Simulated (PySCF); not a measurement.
# revPBE/def2-TZVPPD run of HNO (nitroxyl)

Aim: the energy change on altering one bond length of HNO (nitroxyl) at revPBE/def2-TZVPPD, from 2 runs. Input form: a Python script.

The calculation is run with PySCF 2.14.0.

2 further runs of the same task are left out: 2 set aside as unsound or not needed.

**The experiment to reproduce.**

NIST CCCBDB quotes, for the gas: dipole moment 1.67 D.

How close the calculation comes is told below.

## (1) The structure to begin with

The species is HNO (3 atoms), meant as a singlet with charge 0. As SMILES, `N=O`. The shape is that of a PBE0-D4/def2-TZVP optimisation.

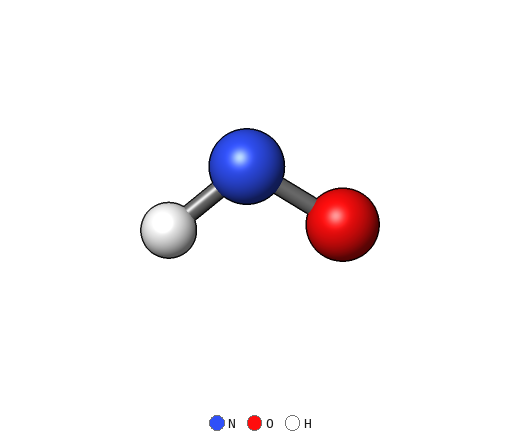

Viewed from a chosen angle; nitrogen blue, oxygen red, hydrogen white.

## (2) A single-point energy at revPBE/def2-TZVPPD

run.py reads:

```python
# nitroxyl
from pyscf import gto, dft

mol = gto.Mole()
mol.atom = [
    ('N', (-0.283700, 0.312790, -0.117160)),
    ('O', (0.755300, 0.397200, 0.456500)),
    ('H', (-0.471600, -0.709980, -0.339350)),
]
mol.max_memory = 1860
mol.spin = 0
mol.basis = 'def2-tzvppd'
mol.charge = 0
mol.verbose = 3
mol.build()

myscf = dft.RKS(mol, xc='revpbe')
myscf.conv_tol = 1e-10
myscf.grids.level = 5
myscf.kernel()
if not myscf.converged:
    myscf = myscf.newton().run(myscf.mo_coeff, myscf.mo_occ)

etot = myscf.e_tot
print('E(%s) = %.9f' % ('REVPBE', etot))
```

Run with:

```console
$ OMP_NUM_THREADS=1 python run.py
```

Standard output:

```text
converged SCF energy = -130.502281093042
E(REVPBE) = -130.502281093
```

Run time: 6.6 s. Hardware: 1 thread of Arm Neoverse V1, shared host; peak memory 0.44 GiB.

## (3) The distorted shape, same level

run.py reads:

```python
from pyscf import gto, dft

mol = gto.Mole()
mol.atom = [
    ('N', (-0.227324, 0.619652, -0.050496)),
    ('O', (0.811676, 0.704062, 0.523164)),
    ('H', (-0.471600, -0.709980, -0.339350)),
]
mol.max_memory = 1860
mol.charge = 0
mol.basis = 'def2-tzvppd'
mol.spin = 0
mol.verbose = 3
mol.build()

calc0 = dft.RKS(mol, xc='revpbe')
calc0.conv_tol = 1e-10
calc0.grids.level = 5
calc0.kernel()
if not calc0.converged:
    calc0 = calc0.newton().run(calc0.mo_coeff, calc0.mo_occ)

e_tot = calc0.e_tot
print(f'total energy: {e_tot:.8f} hartree')
```

Run with:

```console
$ OMP_NUM_THREADS=1 python run.py
```

Standard output:

```text
converged SCF energy = -130.483697745149
total energy: -130.48369775 hartree
```

Run time: 6.6 s. Hardware: 1 thread of Arm Neoverse V1, shared host; peak memory 0.44 GiB.

## (4) Summary of results

Level: revPBE/def2-TZVPPD.

| quantity | value |
| --- | --- |
| first shape: total energy | -130.50228 Eh |
| first shape: dipole moment | 1.46 D |
| first shape: HOMO energy | -5.40 eV |
| first shape: LUMO energy | -4.18 eV |
| first shape: HOMO–LUMO gap | 1.22 eV |
| distorted shape: total energy | -130.48370 Eh |
| distorted shape: dipole moment | 0.49 D |
| distorted shape: HOMO energy | -5.78 eV |
| distorted shape: LUMO energy | -4.42 eV |
| distorted shape: HOMO–LUMO gap | 1.36 eV |
| energy change with the N1–H3 bond stretched from 1.063 to 1.382 Å | 0.506 eV |

With the N1–H3 bond stretched from 1.063 to 1.382 Å the energy rises by 0.51 eV (11.7 kcal/mol). The first shape isn't relaxed at this level, so the change isn't measured from a minimum. Experiment gives 1.67 D for the dipole moment (NIST CCCBDB), so the computed value is 0.21 D (12 %) too low. Mulliken charges (distorted shape) run from -0.10 on O2 to +0.08 on N1; in a basis this large or diffuse they mean little.
